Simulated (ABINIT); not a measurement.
**Positron calculation of Zr (part 1 of 2)**

The run: positron calculation of Zr (P1, 4 atoms in the cell). Method and program: Kohn-Sham DFT of a periodic cell, LDA, JTH PAW LDA v2.0, no spin polarisation (ABINIT 10.8.3).

The structure derives from an entry of the Crystallography Open Database.

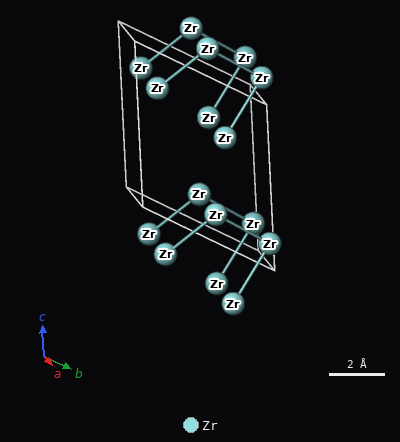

The structure as given in the input (ball-and-stick view of the cell of the calculation, set on other vectors, repeated 2 × 1 × 1, seen slightly off an axis). An atom can appear more than once, as a periodic image.

Results in brief

```tsv
quantity	value
outcome	converged
space group (tolerance 0.01 Å)	P1 (1)
electrons treated	48
free energy	−5188.2656 eV
positron lifetime (one of the program's estimates)	185.7 ps
Fermi energy	10.251 eV
gap on the k-point mesh	none (metallic)
pressure	−6.26 GPa
largest force (length of the vector)	2.229 eV/Å
hardware	1 thread of Arm Neoverse V2, 112 GiB of memory available, shared host
wall time	2.2 min
peak memory	0.17 GiB
```

Remarks

Points of doubt noted for this run: PAW basis incomplete for positron. The cell is under a tension of 6.3 GPa at this level, so it is not at its equilibrium volume.

Input file
```
# Datasets
ndtset 2

# Pseudopotentials
pp_dirpath "./"
pseudos "Zr.LDA_PW-JTH.xml"

# Structure
acell 3*1.0
rprim
    -6.1720162598     0.0119520453    -0.0132819590
    -0.0207015529    10.6219620841     0.0271146975
     3.0752072018    -5.3418873522    -9.8901547198
ntypat 1
znucl 40
natom 4
typat 1 1 1 1
chkprim 0
chksymtnons 0
tolsym 1.0e-6
xred
   0.9808604400   0.1933701800   0.7516982200
   0.3071350200   0.6841943100   0.7953503100
   0.1998529300   0.8355550400   0.2662784900
   0.5121516100   0.2868804700   0.1866729800

# Plane-wave basis
ecut 16.0
pawecutdg 32.0

# Exchange and correlation
ixc 7

# SCF cycle
nstep 80

# Output
iomode 3
prteig 0
prtebands 0
prtwf 0

# Dataset 1: electrons
kptopt1 1
ngkpt1 6 4 4
nshiftk1 1
shiftk1 0.0 0.0 0.0
nband1 29
occopt1 4
tsmear1 0.00367493
tolvrs1 1.0e-10
prtden1 1

# Dataset 2: positron in the electrons' density
positron2 1
ixcpositron2 3
getden2 1
kptopt2 0
nkpt2 1
kpt2 0.0 0.0 0.0
nband2 1
occopt2 2
occ2 1.0
posocc2 1.0
toldfe2 1.0e-7
nline2 10
nnsclo2 2
optforces2 0
optstress2 0
prtden2 0
```

Launch command:
```bash
abinit run.abi > log 2>&1
```

The program's output
```
.Version 10.8.3 of ABINIT
 DATASET    1 : space group P1 (#  1); Bravais aP (primitive triclinic)
================================================================================
 Values of the parameters that define the memory need for DATASET  1.
     intxc =       0    ionmov =       0      iscf =      17    lmnmax =      18
     lnmax =       6     mgfft =      45  mpssoang =       3    mqgrid =    3001
     natom =       4  nloc_mem =       2    nspden =       1   nspinor =       1
    nsppol =       1      nsym =       1    n1xccc =       1    ntypat =       1
    occopt =       4   xclevel =       1
       mpw =        1999          nfft =       43200          nkpt =          52
 PAW method is used; the additional fine FFT grid is defined by:
   mgfftf=        60    nfftf =    115200
================================================================================
================================================================================

 DATASET    2 : space group P1 (#  1); Bravais aP (primitive triclinic)
================================================================================
 Values of the parameters that define the memory need for DATASET  2.
     intxc =       0    ionmov =       0      iscf =      17    lmnmax =      18
     lnmax =       6     mgfft =      45  mpssoang =       3    mqgrid =    3001
     natom =       4  nloc_mem =       2    nspden =       1   nspinor =       1
    nsppol =       1      nsym =       1    n1xccc =       1    ntypat =       1
    occopt =       2   xclevel =       1
       mpw =         990          nfft =       43200          nkpt =           1
 PAW method is used; the additional fine FFT grid is defined by:
   mgfftf=        60    nfftf =    115200
================================================================================
================================================================================

--------------------------------------------------------------------------------
------------- Echo of variables that govern the present computation ------------
--------------------------------------------------------------------------------
 -outvars: echo values of preprocessed input variables --------
            acell      1.0000000000E+00  1.0000000000E+00  1.0000000000E+00 Bohr
              amu      9.12240000E+01
          chkprim           0
      chksymtnons           0
             ecut      1.60000000E+01 Hartree
           getden1          0
           getden2          1
                       outvar_i_n : Printing only first  50 k-points.
              ixc           7
      ixcpositron1          1
      ixcpositron2          3
           jdtset        1    2
                       outvar_i_n : Printing only first  50 k-points.
           kptopt1          1
           kptopt2          0
         kptrlatt        6    0    0      0    4    0      0    0    4
          kptrlen1     3.70322527E+01
          kptrlen2     3.00000000E+01
            natom           4
            nband1         29
            nband2          1
           ndtset           2
            ngfft          24      40      45
          ngfftdg          32      60      60
             nkpt1         52
             nkpt2          1
            nline1          4
            nline2         10
           nnsclo1          0
           nnsclo2          2
            nstep          80
             nsym           1
           ntypat           1
                       prtocc : prtvol=0, do not print more k-points.
           occopt1          4
           occopt2          2
        optforces1          2
        optforces2          0
        optstress1          1
        optstress2          0
        pawecutdg      3.20000000E+01 Hartree
         positron1          0
         positron2          1
           prtden1          1
           prtden2          0
        prtebands           0
           prteig           0
            prtwf           0
            rprim     -6.1720162598E+00  1.1952045300E-02 -1.3281959000E-02
                      -2.0701552900E-02  1.0621962084E+01  2.7114697500E-02
                       3.0752072018E+00 -5.3418873522E+00 -9.8901547198E+00
           shiftk1     0.00000000E+00  0.00000000E+00  0.00000000E+00
           shiftk2     5.00000000E-01  5.00000000E-01  5.00000000E-01
          spgroup           1
           toldfe1     0.00000000E+00 Hartree
           toldfe2     1.00000000E-07 Hartree
           tolsym      1.00000000E-06
           tolvrs1     1.00000000E-10
           tolvrs2     0.00000000E+00
           tsmear1     3.67493000E-03 Hartree
           tsmear2     1.00000000E-02 Hartree
            typat      1  1  1  1
           useylm           1
                       outvars : Printing only first  50 k-points.
           xangst     -1.9824364050E+00 -1.0317861296E+00 -3.9382406639E+00
                       2.8367114780E-01  1.5994302601E+00 -4.1549223179E+00
                      -2.2856819533E-01  3.9451181868E+00 -1.3830226746E+00
                      -1.3720976853E+00  1.0880776189E+00 -9.7646337659E-01
            xcart     -3.7462618676E+00 -1.9497932055E+00 -7.4421962726E+00
                       5.3606077917E-01  3.0224851491E+00 -7.8516652553E+00
                      -4.3193129026E-01  7.4551929074E+00 -2.6135340809E+00
                      -2.5928888432E+00  2.0561687034E+00 -1.8452483537E+00
             xred      9.8086044000E-01  1.9337018000E-01  7.5169822000E-01
                       3.0713502000E-01  6.8419431000E-01  7.9535031000E-01
                       1.9985293000E-01  8.3555504000E-01  2.6627849000E-01
                       5.1215161000E-01  2.8688047000E-01  1.8667298000E-01
            znucl       40.00000

================================================================================

 chkinp: Checking input parameters for consistency, jdtset=   1.

 chkinp: Checking input parameters for consistency, jdtset=   2.

================================================================================
== DATASET  1 ==================================================================

--- !DatasetInfo
iteration_state: {dtset: 1, }
dimensions: {natom: 4, nkpt: 52, mband: 29, nsppol: 1, nspinor: 1, nspden: 1, mpw: 1999, }
cutoff_energies: {ecut:  16.0, pawecutdg:  32.0, }
electrons: {nelect:   4.80000000E+01, charge:   0.00000000E+00, occopt:   4.00000000E+00, tsmear:   3.67493000E-03, }
meta: {optdriver: 0, ionmov: 0, optcell: 0, iscf: 17, paral_kgb: 0, }
...

 Exchange-correlation functional for the present dataset will be:
  LDA: Perdew-Wang 92 LSD fit to Ceperley-Alder data - ixc=7
  J.P.Perdew and Y.Wang, PRB 45, 13244 (1992)

 Real(R)+Recip(G) space primitive vectors, cartesian coordinates (Bohr,Bohr^-1):
 R(1)= -6.1720163  0.0119520 -0.0132820  G(1)= -0.1619138 -0.0001873 -0.0502437
 R(2)= -0.0207016 10.6219621  0.0271147  G(2)=  0.0002919  0.0942749 -0.0508291
 R(3)=  3.0752072 -5.3418874 -9.8901547  G(3)=  0.0002182  0.0002587 -0.1011825
 Unit cell volume ucvol=  6.4792484E+02 bohr^3
 Angles (23,13,12)=  1.17455875E+02  1.05244797E+02  8.97776976E+01 degrees

 Coarse grid specifications (used for wave-functions):

 getcut: wavevector=  0.0000  0.0000  0.0000  ngfft=  24  40  45
         ecut(hartree)=     16.000   => boxcut(ratio)=   2.09140

 Fine grid specifications (used for densities):

 getcut: wavevector=  0.0000  0.0000  0.0000  ngfft=  32  60  60
         ecut(hartree)=     32.000   => boxcut(ratio)=   2.02220

--- Pseudopotential description ------------------------------------------------
- pspini: atom type   1  psp file is ./Zr.LDA_PW-JTH.xml
 Pseudopotential format is: paw10
 basis_size (lnmax)=  6 (lmn_size= 18), orbitals=   0   0   1   1   2   2
 Spheres core radius: rc_sph= 2.22030268
 Shapefunction is BESSEL type: shapef(r,l)=aa(1,l)*jl(q(1,l)*r)+aa(2,l)*jl(q(2,l)*r)
 Radius for shape functions =  2.22030268
 Compensation charge density is not taken into account in XC energy/potential

   2.96751965E+03                                ecore*ucvol(ha*bohr**3)
--------------------------------------------------------------------------------

================================================================================

--- !BeginCycle
iteration_state: {dtset: 1, }
solver: {iscf: 17, nstep: 80, nline: 4, wfoptalg: 10, }
tolerances: {tolvrs: 1.00E-10, }
...

     iter   Etot(hartree)      deltaE(h)  residm     nres2
 ETOT  1  -190.24653080709    -1.902E+02 4.605E-01 8.009E+00
 ETOT  2  -190.66821476792    -4.217E-01 1.164E-02 1.940E+00
 ETOT  3  -190.66600953873     2.205E-03 1.103E-02 5.165E-01
 ETOT  4  -190.66826142347    -2.252E-03 4.071E-03 4.621E-01
 ETOT  5  -190.66519541438     3.066E-03 3.274E-03 3.968E-03
 ETOT  6  -190.66525725980    -6.185E-05 2.881E-03 2.408E-03
 ETOT  7  -190.66524581517     1.144E-05 5.552E-04 1.815E-04
 ETOT  8  -190.66524625863    -4.435E-07 9.730E-04 1.022E-04
 ETOT  9  -190.66524589977     3.589E-07 3.118E-04 1.002E-05
 ETOT 10  -190.66524589521     4.558E-09 6.298E-04 3.732E-06
 ETOT 11  -190.66524587567     1.954E-08 1.527E-04 2.309E-07
 ETOT 12  -190.66524587630    -6.324E-10 2.695E-04 3.806E-08
 ETOT 13  -190.66524587629     1.145E-11 5.749E-05 1.042E-08
 ETOT 14  -190.66524587627     2.399E-11 9.736E-05 2.605E-09
 ETOT 15  -190.66524587626     1.296E-11 4.291E-05 1.027E-10
 ETOT 16  -190.66524587626    -3.979E-13 8.442E-05 2.649E-11

 At SCF step   16       nres2   =  2.65E-11 < tolvrs=  1.00E-10 =>converged.

 Cartesian components of stress tensor (hartree/bohr^3)
  sigma(1 1)=  2.52208369E-04  sigma(3 2)=  3.40252997E-06
  sigma(2 2)=  2.35138576E-04  sigma(3 1)=  5.24701866E-06
  sigma(3 3)=  1.51340953E-04  sigma(2 1)=  4.87697593E-05

--- !ResultsGS
iteration_state: {dtset: 1, }
comment   : Summary of ground state results
lattice_vectors:
- [ -6.1720163,   0.0119520,  -0.0132820, ]
- [ -0.0207016,  10.6219621,   0.0271147, ]
- [  3.0752072,  -5.3418874,  -9.8901547, ]
lattice_lengths: [   6.17204,   10.62202,   11.65366, ]
lattice_angles: [117.456, 105.245,  89.778, ] # degrees, (23, 13, 12)
lattice_volume:   6.4792484E+02
convergence: {deltae: -3.979E-13, res2:  2.649E-11, residm:  8.442E-05, diffor: null, }
etotal    :  -1.90665246E+02
entropy   :   0.00000000E+00
fermie    :   3.76717989E-01
cartesian_stress_tensor: # hartree/bohr^3
- [  2.52208369E-04,   4.87697593E-05,   5.24701866E-06, ]
- [  4.87697593E-05,   2.35138576E-04,   3.40252997E-06, ]
- [  5.24701866E-06,   3.40252997E-06,   1.51340953E-04, ]
pressure_GPa:  -6.2636E+00
xred      :
- [  9.8086E-01,   1.9337E-01,   7.5170E-01, Zr]
- [  3.0714E-01,   6.8419E-01,   7.9535E-01, Zr]
- [  1.9985E-01,   8.3556E-01,   2.6628E-01, Zr]
- [  5.1215E-01,   2.8688E-01,   1.8667E-01, Zr]
cartesian_forces: # hartree/bohr
- [  2.82448290E-02,  -2.83924795E-03,   1.77718627E-02, ]
- [ -2.22681507E-02,   9.19939787E-03,   2.62027961E-02, ]
- [  1.97223227E-02,  -6.58026173E-03,  -9.07444673E-03, ]
- [ -2.56990010E-02,   2.20111813E-04,  -3.49002120E-02, ]
force_length_stats: {min:   2.26851370E-02, max:   4.33418032E-02, mean:   3.37786114E-02, }
...

 Integrated electronic density in atomic spheres:
 ------------------------------------------------
 Atom  Sphere_radius  Integrated_density
    1        2.22030          9.15193244
    2        2.22030          9.07108065
    3        2.22030          9.08299914
    4        2.22030          9.09055242

================================================================================

 ----iterations are completed or convergence reached----

 Mean square residual over all n,k,spin=   18.170E-08; max=  84.417E-06
 reduced coordinates (array xred) for    4 atoms
       0.980860440000      0.193370180000      0.751698220000
       0.307135020000      0.684194310000      0.795350310000
       0.199852930000      0.835555040000      0.266278490000
       0.512151610000      0.286880470000      0.186672980000
 rms dE/dt=  1.7251E-01; max dE/dt=  3.7677E-01; dE/dt below (all hartree)
    1       0.174595721279      0.030257978339      0.073744590901
    2      -0.137203118119     -0.098890360484      0.376774795911
    3       0.121682815230      0.070546385310     -0.185545164313
    4      -0.159082628673     -0.001926958774     -0.264959167555

 cartesian coordinates (angstrom) at end:
    1     -1.98243640504323    -1.03178612963567    -3.93824066386116
    2      0.28367114780297     1.59943026010710    -4.15492231794454
    3     -0.22856819532522     3.94511818682516    -1.38302267460441
    4     -1.37209768526929     1.08807761886911    -0.97646337658734
```
